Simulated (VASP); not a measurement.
# NaB3: structure and properties in VASP, part 2 of 4

Aim: relax NaB3, then compute properties on the relaxed cell. The cell is invented: other elements were put on sites of a known structure type. It may not be a known or stable phase. Left out of this account: 1 further run (phonons: its modes failed a check).

VASP 6.6.1, plane waves and PAW; the level of theory is named at each step.

Still holding for the runs below: The k-mesh is coarse for a metal.

So far. Step 2 (Rough relaxation of the start cell): It ends with forces that vanish by symmetry and a pressure of 0.12 GPa. The relaxed cell has a = 3.280 Å (conventional setting).

### Step 3. Relaxing cell and atoms (SCAN + D3)

Level of this step: SCAN with D3; plane waves and PAW (Na_pv, B); invented cell (VASP).

Properties are meant for the cell that this level of theory prefers, so cell and atoms are relaxed first (ISIF = 3) until forces and stress are small; EDIFFG sets the threshold.

Input file INCAR:

```
SYSTEM = NaB3
PREC = Accurate
ENCUT = 420
EDIFF = 1E-06
NELM = 100
ISMEAR = -1
SIGMA = 0.05
LREAL = .FALSE.
ALGO = Normal
METAGGA = SCAN
IVDW = 11
LASPH = .TRUE.
NBANDS = 14
LORBIT = 11
LWAVE = .FALSE.
LCHARG = .FALSE.
KPAR = 2
IBRION = 2
NSW = 60
ISIF = 3
EDIFFG = -0.01
```

Input file POSCAR:

```
NaB3
1.0
    3.2798854100      0.0000000000      0.0000000000
    0.0000000000      3.2798854100      0.0000000000
    0.0000000000      0.0000000000      3.2798854100
Na B
1 3
Direct
    0.0000000000      0.0000000000      0.0000000000
    0.0000000000      0.5000000000      0.5000000000
    0.5000000000      0.0000000000      0.5000000000
    0.5000000000      0.5000000000      0.0000000000
```

Input file KPOINTS:

```
Automatic mesh
0
Gamma
7 7 7
0 0 0
```

The projector-augmented-wave data sets are Na_pv and B (PBE family, release 64).

The relaxed cell was symmetrised before this step.

Command:

```bash
$ mpirun -np 2 vasp_std
```

The log of the run:

```text
[banner, memory and clock lines left out]
running    2 mpi-ranks, on    1 nodes
 distrk:  each k-point on    1 cores,    2 groups
 distr:  one band on    1 cores,    1 groups

 POSCAR found type information on POSCAR NaB
 POSCAR found :  2 types and       4 ions
 [... a notice as in an earlier step ...]

 LDA part: xc-table for (None), standard interpolation
 POSCAR, INCAR and KPOINTS ok, starting setup
 FFT: planning ... GRIDC
 FFT: planning ... GRID_SOFT
 FFT: planning ... GRID
 WAVECAR not read
 entering main loop
       N       E                     dE             d eps       ncg     rms          rms(c)
DAV:   1     0.604082430574E+02    0.60408E+02   -0.72185E+03   560   0.111E+03
DAV:   2    -0.179706049961E+02   -0.78379E+02   -0.71794E+02   644   0.270E+02
DAV:   3    -0.210098333540E+02   -0.30392E+01   -0.29684E+01   716   0.488E+01
DAV:   4    -0.210505386809E+02   -0.40705E-01   -0.40575E-01   632   0.543E+00
DAV:   5    -0.210510748024E+02   -0.53612E-03   -0.53600E-03   732   0.611E-01    0.212E+00
DAV:   6    -0.190655889109E+02    0.19855E+01   -0.29974E-01   560   0.679E+00    0.137E+00
DAV:   7    -0.191036792040E+02   -0.38090E-01   -0.11687E-01   596   0.441E+00    0.218E-01
DAV:   8    -0.191044986517E+02   -0.81945E-03   -0.48708E-03   734   0.955E-01    0.131E-01
DAV:   9    -0.191040833376E+02    0.41531E-03   -0.22194E-03   662   0.979E-01    0.301E-02
DAV:  10    -0.191041241424E+02   -0.40805E-04   -0.14718E-04   626   0.147E-01    0.130E-02
DAV:  11    -0.191041346837E+02   -0.10541E-04   -0.45691E-05   728   0.149E-01    0.416E-03
DAV:  12    -0.191041309780E+02    0.37057E-05   -0.30908E-06   592   0.286E-02    0.127E-03
DAV:  13    -0.191041277953E+02    0.31826E-05   -0.54126E-07   376   0.161E-02    0.413E-04
DAV:  14    -0.191041291855E+02   -0.13902E-05   -0.10564E-07   328   0.651E-03    0.110E-04
DAV:  15    -0.191041288122E+02    0.37338E-06   -0.18344E-08   328   0.217E-03
   1 F= -.19309699E+02 E0= -.19307252E+02  d E =-.193097E+02
 curvature:   0.00 expect dE= 0.000E+00 dE for cont linesearch  0.000E+00
 trial: gam= 0.00000 g(F)=  0.000E+00 g(S)=  0.134E-02 ort = 0.000E+00 (trialstep = 0.100E+01)
 search vector abs. value=  0.134E-02
 bond charge predicted
       N       E                     dE             d eps       ncg     rms          rms(c)
DAV:   1    -0.191044639564E+02   -0.33477E-03   -0.63324E-02   662   0.491E+00    0.295E-01
DAV:   2    -0.191035558798E+02    0.90808E-03   -0.16081E-03   698   0.918E-01    0.158E-01
DAV:   3    -0.191029150161E+02    0.64086E-03   -0.70338E-04   710   0.648E-01    0.135E-02
DAV:   4    -0.191028982958E+02    0.16720E-04   -0.51856E-05   698   0.134E-01    0.375E-03
DAV:   5    -0.191028905273E+02    0.77685E-05   -0.34151E-06   608   0.280E-02    0.171E-03
DAV:   6    -0.191028813011E+02    0.92262E-05   -0.24762E-07   316   0.809E-03    0.337E-04
DAV:   7    -0.191028790741E+02    0.22270E-05   -0.62040E-08   298   0.323E-03    0.694E-05
DAV:   8    -0.191028786890E+02    0.38505E-06   -0.18686E-08   286   0.207E-03
   2 F= -.19309883E+02 E0= -.19307534E+02  d E =-.183945E-03
[...]
3 F= -.19310022E+02 E0= -.19307632E+02  d E =-.322439E-03
 curvature:   0.01 expect dE= 0.122E-05 dE for cont linesearch  0.122E-05
 ZBRENT: interpolating
 opt :   0.7704  next Energy=   -19.309931 (dE=-0.231E-03)
 bond charge predicted
       N       E                     dE             d eps       ncg     rms          rms(c)
DAV:   1    -0.191034795846E+02    0.21838E-03   -0.38178E-03   662   0.121E+00    0.722E-02
DAV:   2    -0.191033968648E+02    0.82720E-04   -0.96811E-05   686   0.225E-01    0.387E-02
DAV:   3    -0.191033343851E+02    0.62480E-04   -0.42549E-05   704   0.159E-01    0.330E-03
DAV:   4    -0.191033333547E+02    0.10304E-05   -0.30557E-06   554   0.326E-02    0.953E-04
DAV:   5    -0.191033314358E+02    0.19189E-05   -0.16889E-07   280   0.728E-03    0.379E-04
DAV:   6    -0.191033297241E+02    0.17117E-05   -0.64436E-08   280   0.421E-03    0.134E-04
DAV:   7    -0.191033292608E+02    0.46336E-06   -0.18834E-08   280   0.196E-03
   4 F= -.19310004E+02 E0= -.19307636E+02  d E =-.304162E-03
 curvature:  -0.33 expect dE=-0.147E-08 dE for cont linesearch -0.147E-08
 trial: gam= 0.00000 g(F)=  0.302E-67 g(S)=  0.447E-08 ort =-0.245E-05 (trialstep = 0.954E+00)
 search vector abs. value=  0.457E-08
 reached required accuracy - stopping structural energy minimisation
```

The job ended after 47 s (2 MPI ranks of Intel Xeon Platinum 8488C (Sapphire Rapids), shared host; peak memory 0.27 GiB).

From OUTCAR (step 3):

```text
  LATTYP: Found a simple cubic cell.
 ALAT       =     3.2798854100

 Subroutine GETGRP returns: Found 48 space group operations
 (whereof 48 operations were pure point group operations)

The static configuration has the point symmetry O_h .

 Found     20 irreducible k-points:

   k-points           NKPTS =     20   k-points in BZ     NKDIM =     20   number of bands    NBANDS=     14

   dimension x,y,z NGX =    24 NGY =   24 NGZ =   24
   dimension x,y,z NGXF=    48 NGYF=   48 NGZF=   48

   ENCUT  =  420.0 eV  30.87 Ry    5.56 a.u.   5.48  5.48  5.48*2*pi/ulx,y,z

   NELECT =      16.0000    total number of electrons

 Edisp (eV)   -0.20632

 E-fermi :   5.3705

 k-point     1 :       0.0000    0.0000    0.0000
  band No.  band energies     occupation
    ...
      5       2.8567      2.00000
      6       2.8567      2.00000
      7       2.8567      2.00000
      8       4.7958      1.99998
      9       4.7958      1.99998
     10      10.9593      0.00000
     11      10.9593      0.00000
     12      10.9593      0.00000
     13      13.3934      0.00000
     14      15.3444      0.00000

 k-point     2 :       0.1429    0.0000    0.0000
  band No.  band energies     occupation
    ...
      4      -7.5103      2.00000
      5       1.0192      2.00000
      6       3.0544      2.00000
      7       3.0544      2.00000
      8       4.9828      1.99914
      9       6.4783      0.00000
     10      10.3719      0.00000
     11      10.3948      0.00000
     12      10.3948      0.00000
     13      13.9207      0.00000
    ...

 Edisp (eV)   -0.20667

  Total       0.00035     0.00035     0.00035     0.00000     0.00000    -0.00000
  in kB       0.01605     0.01605     0.01605     0.00000     0.00000    -0.00000
  external pressure =        0.02 kB  Pullay stress =        0.00 kB

  energy-cutoff  :      420.00
  volume of cell :       35.09
      direct lattice vectors                 reciprocal lattice vectors
     3.274017763 -0.000000000  0.000000000     0.305435117 -0.000000000 -0.000000000
     0.000000000  3.274017763 -0.000000000     0.000000000  0.305435117  0.000000000
     0.000000000 -0.000000000  3.274017763    -0.000000000  0.000000000  0.305435117

 POSITION                                       TOTAL-FORCE (eV/Angst)
 -----------------------------------------------------------------------------------
      0.00000      0.00000      0.00000        -0.000000     -0.000000      0.000000
      0.00000      1.63701      1.63701         0.000000      0.000000      0.000000
      1.63701     -0.00000      1.63701        -0.000000      0.000000      0.000000
      1.63701      1.63701      0.00000         0.000000      0.000000      0.000000
 -----------------------------------------------------------------------------------
    total drift:                                0.000000      0.000000     -0.000000

  FREE ENERGIE OF THE ION-ELECTRON SYSTEM (eV)
  ---------------------------------------------------
  free  energy   TOTEN  =       -19.3100035937 eV

  energy  without entropy=      -19.3052680922  energy(sigma->0) =      -19.30763584

 total charge
# of ion       s       p       d       tot
------------------------------------------
    1        0.164   6.148   0.000   6.312
    2        0.703   0.844   0.000   1.547
    3        0.703   0.844   0.000   1.547
    4        0.703   0.844   0.000   1.547
--------------------------------------------------
tot          2.273   8.681   0.000  10.953

[... 1 part as in an earlier step ...]

[... 7 further parts left out ...]
```

The run keeps the 48 symmetry operations of its start, so it cannot find a distortion of lower symmetry.

Step by step:

```tsv
step	energy less that of the first step (eV)	largest force (eV/Å)	pressure (GPa)	volume (Å³)
1	0.0000	0.0000	-0.87	35.28
2	-0.0002	0.0000	0.27	35.04
3	-0.0003	0.0000	-0.29	35.15
4	-0.0003	0.0000	0.00	35.09
```

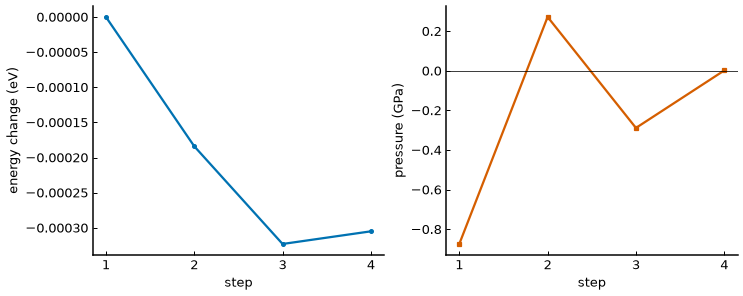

Energy and pressure along the relaxation.

```tsv
conventional cell, symmetrised	before	after	change
a (Å)	3.280	3.274	-0.2 %
b (Å)	3.280	3.274	-0.2 %
c (Å)	3.280	3.274	-0.2 %
volume (Å³/atom)	8.82	8.77	-0.5 %
```

Final coordinates:

```cif
data_structure
_symmetry_space_group_name_H-M 'P 1'
_symmetry_Int_Tables_number 1
_cell_length_a 3.2740
_cell_length_b 3.2740
_cell_length_c 3.2740
_cell_angle_alpha 90.000
_cell_angle_beta 90.000
_cell_angle_gamma 90.000
_cell_volume 35.09
loop_
_atom_site_label
_atom_site_type_symbol
_atom_site_fract_x
_atom_site_fract_y
_atom_site_fract_z
_atom_site_occupancy
Na1 Na 0.00000 0.00000 0.00000 1
B2 B 0.00000 0.50000 0.50000 1
B3 B 0.50000 0.00000 0.50000 1
B4 B 0.50000 0.50000 0.00000 1
```

Numbers from this step:

```
irreducible k-points    : 20
symmetry operations     : 48
free energy (TOTEN)     : -19.31 eV
energy at zero smearing : -19.31 eV
Fermi energy            : 5.370 eV
pressure                : 0.001605 GPa
```

It ends with forces that vanish by symmetry and a pressure of 0.00 GPa.

### Step 4. Density, ELF and potential (SCAN + D3)

The relaxed cell gets a fresh self-consistent run, on a basis set for its own volume, to fix the density and to check the remaining stress.

INCAR: that of step 3 with these lines changed.

```diff
@@ -15,7 +15,5 @@
 LWAVE = .FALSE.
-LCHARG = .FALSE.
-KPAR = 2
-IBRION = 2
-NSW = 60
-ISIF = 3
-EDIFFG = -0.01
+LCHARG = .TRUE.
+ISIF = 2
+LELF = .TRUE.
+LVHAR = .TRUE.
```

Input file POSCAR:

```
NaB3
1.0
    3.2740177630      0.0000000000      0.0000000000
    0.0000000000      3.2740177630      0.0000000000
    0.0000000000      0.0000000000      3.2740177630
Na B
1 3
Direct
    0.0000000000      0.0000000000      0.0000000000
    0.0000000000      0.5000000000      0.5000000000
    0.5000000000      0.0000000000      0.5000000000
    0.5000000000      0.5000000000      0.0000000000
```

KPOINTS is that of step 3.

Command:

```bash
$ mpirun -np 2 vasp_std
```

The log of the run:

```text
[banner, memory and clock lines left out]
running    2 mpi-ranks, on    1 nodes
 distrk:  each k-point on    2 cores,    1 groups
 distr:  one band on    1 cores,    2 groups

 POSCAR found type information on POSCAR NaB
 POSCAR found :  2 types and       4 ions
 [... a notice as in an earlier step ...]

 LDA part: xc-table for (None), standard interpolation
 POSCAR, INCAR and KPOINTS ok, starting setup
 FFT: planning ... GRIDC
 FFT: planning ... GRID_SOFT
 FFT: planning ... GRID
 WAVECAR not read
 entering main loop
       N       E                     dE             d eps       ncg     rms          rms(c)
DAV:   1     0.567594125508E+02    0.56759E+02   -0.73489E+03   600   0.110E+03
DAV:   2    -0.180257475537E+02   -0.74785E+02   -0.69373E+02   674   0.281E+02
DAV:   3    -0.209955928720E+02   -0.29698E+01   -0.28548E+01   698   0.478E+01
DAV:   4    -0.210488971719E+02   -0.53304E-01   -0.52267E-01   620   0.550E+00
DAV:   5    -0.210497897870E+02   -0.89262E-03   -0.88795E-03   724   0.631E-01    0.214E+00
DAV:   6    -0.190646678159E+02    0.19851E+01   -0.29834E-01   560   0.679E+00    0.138E+00
DAV:   7    -0.191027693527E+02   -0.38102E-01   -0.11873E-01   620   0.444E+00    0.221E-01
DAV:   8    -0.191035512648E+02   -0.78191E-03   -0.49474E-03   698   0.968E-01    0.131E-01
DAV:   9    -0.191031035615E+02    0.44770E-03   -0.22291E-03   680   0.983E-01    0.303E-02
DAV:  10    -0.191031350694E+02   -0.31508E-04   -0.14839E-04   638   0.147E-01    0.137E-02
DAV:  11    -0.191031423803E+02   -0.73109E-05   -0.49840E-05   704   0.156E-01    0.421E-03
DAV:  12    -0.191031375707E+02    0.48096E-05   -0.30524E-06   660   0.278E-02    0.148E-03
DAV:  13    -0.191031331466E+02    0.44241E-05   -0.70873E-07   382   0.190E-02    0.460E-04
DAV:  14    -0.191031349435E+02   -0.17969E-05   -0.12466E-07   352   0.722E-03    0.125E-04
DAV:  15    -0.191031344166E+02    0.52693E-06   -0.19383E-08   322   0.216E-03
   1 F= -.19309809E+02 E0= -.19307441E+02  d E =-.473550E-02
```

It took 20 s on 2 MPI ranks; peak memory 0.24 GiB; 26 s of CPU time.

Parts of OUTCAR (step 4):

```text
  LATTYP: Found a simple cubic cell.
 ALAT       =     3.2740177630

The static configuration has the point symmetry O_h .

 Found     20 irreducible k-points:

   ENCUT  =  420.0 eV  30.87 Ry    5.56 a.u.   5.47  5.47  5.47*2*pi/ulx,y,z

   NELECT =      16.0000    total number of electrons

 E-fermi :   5.3705

 k-point     1 :       0.0000    0.0000    0.0000
  band No.  band energies     occupation
    ...
      5       2.8567      2.00000
      6       2.8567      2.00000
      7       2.8567      2.00000
      8       4.7961      1.99998
      9       4.7961      1.99998
     10      10.9593      0.00000
     11      10.9593      0.00000
     12      10.9593      0.00000
     13      13.3935      0.00000
     14      15.3444      0.00000

 k-point     3 :       0.2857    0.0000    0.0000
  band No.  band energies     occupation
    ...
      3     -18.2016      2.00000
      4      -6.7268      2.00000
      5      -1.3466      2.00000
      6       3.6064      2.00000
      7       3.6064      2.00000
      8       5.5386      0.06701
      9       8.3557      0.00000
     10       9.0151      0.00000
     11       9.0151      0.00000
     12       9.0699      0.00000
    ...

 Edisp (eV)   -0.20667

  Total       0.00035     0.00035     0.00035    -0.00000    -0.00000     0.00000
  in kB       0.01605     0.01605     0.01605    -0.00000    -0.00000     0.00000
  external pressure =        0.02 kB  Pullay stress =        0.00 kB

  energy-cutoff  :      420.00
  volume of cell :       35.09
      direct lattice vectors                 reciprocal lattice vectors
     3.274017763  0.000000000  0.000000000     0.305435117  0.000000000  0.000000000
     0.000000000  3.274017763  0.000000000     0.000000000  0.305435117  0.000000000
     0.000000000  0.000000000  3.274017763     0.000000000  0.000000000  0.305435117

 POSITION                                       TOTAL-FORCE (eV/Angst)
 -----------------------------------------------------------------------------------
      0.00000      0.00000      0.00000         0.000000      0.000000      0.000000
      0.00000      1.63701      1.63701         0.000000      0.000000      0.000000
      1.63701      0.00000      1.63701         0.000000      0.000000      0.000000
      1.63701      1.63701      0.00000         0.000000      0.000000      0.000000
 -----------------------------------------------------------------------------------
    total drift:                                0.000000      0.000000     -0.000000

  FREE ENERGIE OF THE ION-ELECTRON SYSTEM (eV)
  ---------------------------------------------------
  free  energy   TOTEN  =       -19.3098087495 eV

  energy  without entropy=      -19.3050732494  energy(sigma->0) =      -19.30744100

 total charge
# of ion       s       p       d       tot
------------------------------------------
    1        0.164   6.148   0.000   6.312
    2        0.703   0.844   0.000   1.547
    3        0.703   0.844   0.000   1.547
    4        0.703   0.844   0.000   1.547
--------------------------------------------------
tot          2.273   8.681   0.000  10.954

[... 8 parts as in an earlier step ...]

[... 2 further parts left out ...]
```

This step gave:

```
SCF cycles : 15
```

Valence electrons inside each PAW sphere by angular momentum. Sphere charges, by row:

```tsv
atom	s (e)	p (e)	d (e)	tot (e)
Na1	0.164	6.148	0	6.312
B2	0.703	0.844	0	1.547
B3	0.703	0.844	0	1.547
B4	0.703	0.844	0	1.547
```

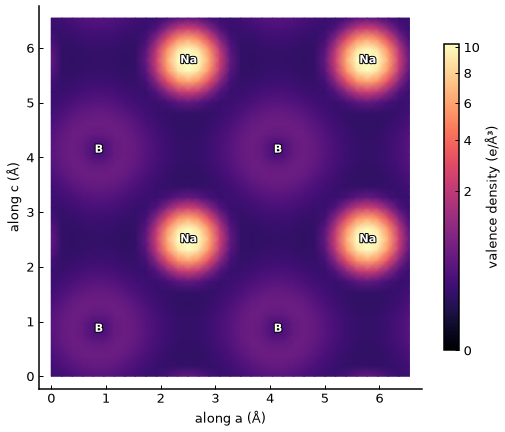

Valence density in the ac plane at fractional y = 0.000, with atoms of Na and B within 0.2 Å of it. It is the smooth field of the valence electrons, not physical close to the nuclei. The map starts off the cell's origin, so that atoms lie inside it. The colour scale is stretched toward low values.

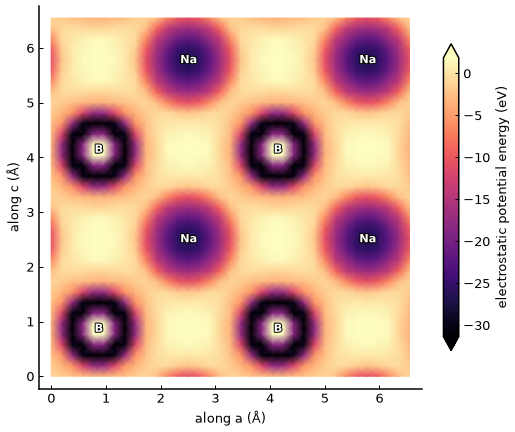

Electrostatic potential energy in the ac plane at fractional y = 0.000, with atoms of Na and B within 0.2 Å of it. With pseudopotentials it is smooth inside the atoms' cores, unlike the true potential. The map starts off the cell's origin, so that atoms lie inside it.

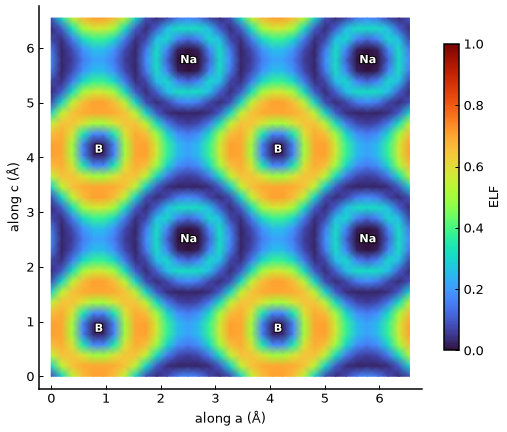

ELF in the ac plane at fractional y = 0.000, with atoms of Na and B within 0.2 Å of it. It is the smooth field of the valence electrons, not physical close to the nuclei. The map starts off the cell's origin, so that atoms lie inside it.

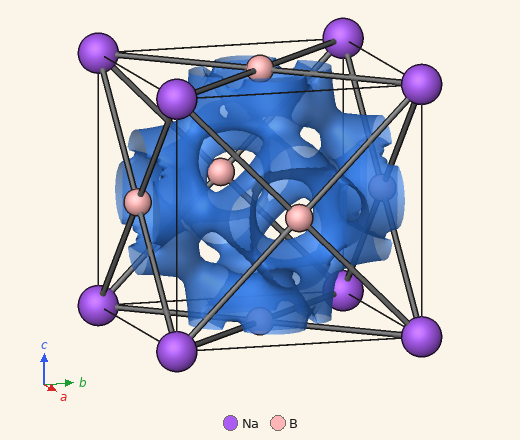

Surface of ELF = 0.67.

In this run the pressure is 0.00 GPa, small enough to go on.

(Part 2 of 4 ends here.)

[Lines on the potential files, build, host, timing and source positions are cut from VASP's logs without a mark.]

[Logs are printed without paths, hosts, clocks, repeated set-up lines and the standing remarks that a program may print on its own settings, such as how far it seeks lower states.]

[Hosts, paths, dates, database ids (printed as entryN), source tags and the programs' standing remarks are cut or masked in the printed files.]

[A measured line is paired with the nearest computed mode of its activity, which favours agreement.]

[In band tables of VASP the shares of atoms and orbitals are scaled to a sum of 1 inside the atoms' spheres.]
